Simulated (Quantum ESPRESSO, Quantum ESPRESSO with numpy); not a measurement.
## SrO: electron mobility, acoustic against temperature, fitted and tested on a withheld row

System: SrO, 2 Sr and 2 O in the cell, space group P6_3/mmc. Cell as run: a = 4.187, b = 4.187, c = 5.046 Å, angles 90.0, 90.0, 120.0°, 4 atoms. From the study “What limits the mobility in SrO”.

Method: DFT LDA, scalar-relativistic, plane waves, PseudoDojo norm-conserving pseudopotentials (Quantum ESPRESSO 7.5). Settings shared by all rows: cutoff 84 Ry, fixed occupations. The relaxation-time mobilities include in-scattering, computed again from the inputs after a first pass without it. The continuum model cannot tell whether a carrier traps itself on a few atoms, as holes do in many halides and oxides. Two models stand side by side: the polaron model dresses the carrier and counts polar modes alone, while the relaxation-time model keeps the bare mass and adds acoustic and impurity scattering, so their mobilities need not agree. Hellwarth's formula also reads low where kT is well under the phonon energy, by about 3kT/2ħω. These are closed-form models on parabolic, isotropic bands, good for trends.

Models at n = N_ionised = 1e16 cm^-3; no intervalley or optical deformation scattering.

Computed values, one withheld:

| temperature (K) | electron mobility, acoustic (cm²/Vs) |
| --- | --- |
| 100 | 208000 |
| 150 | 114000 |
| 200 | 73800 |
| 300 | 40200 |
| 400 | ? |
| 500 | 18700 |
| 700 | 11300 |

**Question.** Fit the rows given and predict the electron mobility, acoustic at temperature = 400 K.

**Law.** Phonon-limited mobilities often follow a power of the temperature over a limited range, a straight line of ln μ against ln T. Only rows from 200 K up are used. In symbols, ln μ = c0 + c1 ln T, with electron mobility, acoustic in cm²/Vs.

**Fit.** Least squares on 4 rows: the means are 5.94195 for ln T and 10.2449 for ln μ; the sums about the means are Sxx = 0.916402 and Sxy = -1.37269. So c1 = Sxy/Sxx = -1.4979 and c0 = 10.2449 − c1 × 5.94195 = 19.145.

| temperature (K) | ln T | ln μ | computed | fit | computed − fit |
| --- | --- | --- | --- | --- | --- |
| 200 | 5.2983 | 11.2091 | 73800 | 73767.7 | 32.3 |
| 300 | 5.7038 | 10.6016 | 40200 | 40186.2 | 13.8 |
| 500 | 6.2146 | 9.8363 | 18700 | 18697.6 | 2.4 |
| 700 | 6.5511 | 9.3326 | 11300 | 11294.9 | 5.1 |

The exponent is c1 = -1.5, so μ goes as T^-1.5 over this range. This recovers the T^(−3/2) law that the deformation-potential formula has built in.

**Prediction.** At temperature = 400 K, ln T = 5.9915, the fit gives ln μ = 10.1703, so the law predicts 26116.8 cm²/Vs. The computed value is 26100 cm²/Vs, 16.8 below the prediction (0.1 % of it). The row lies between fitted rows, so this is an interpolation.

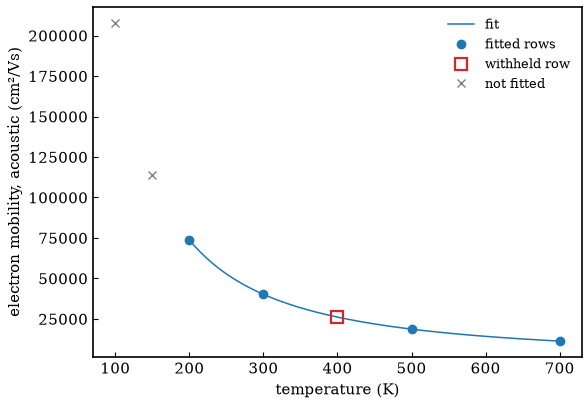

The rows, the fitted law and the withheld row.

Measured cost of this study's runs, whether or not they are used above (LDA, SrO, 4 atoms, cutoff 84 Ry), on shared hosts:

| program | run | k-mesh | dense mesh | hardware | runs | wall time |
| --- | --- | --- | --- | --- | --- | --- |
| Quantum ESPRESSO's pw.x | SCF | 6×6×4 | – | 4 MPI ranks of Arm Neoverse V2 | 5 | 13 to 16 s each |
| Quantum ESPRESSO's pw.x | cell relaxation | 6×6×6 | – | 4 MPI ranks of Arm Neoverse V2 | 1 | 2.4 min |
| Quantum ESPRESSO's pw.x | SCF | 6×6×6 | – | 4 MPI ranks of Arm Neoverse V2 | 1 | 20 s |
| Quantum ESPRESSO's pw.x | states at fixed density | 18×18×12 | 18×18×12 | 4 MPI ranks of Arm Neoverse V2 | 1 | 1.9 min |
| Quantum ESPRESSO's pw.x | bands at fixed density | – | – | 4 MPI ranks of Arm Neoverse V2 | 8 | 2.3 to 88 s each |
| Quantum ESPRESSO's pw.x | relaxation of atoms | 6×6×4 | – | 4 MPI ranks of Arm Neoverse V2 | 2 | 73 to 85 s each |
| Quantum ESPRESSO's ph.x | phonons by linear response | 6×6×6 | – | 4 MPI ranks of Arm Neoverse V2 | 1 | 7.8 min |
| Quantum ESPRESSO's dynmat.x | zone-centre modes, IR and Raman | 6×6×6 | – | 1 thread of Arm Neoverse V2 | 3 | 0.47 s each |

Each time is that of one step. Some steps read the files of earlier runs, which need not all be listed here.

[Hosts, paths, dates, database ids (printed as entryN), source tags and the programs' standing remarks are cut or masked in the printed files.]
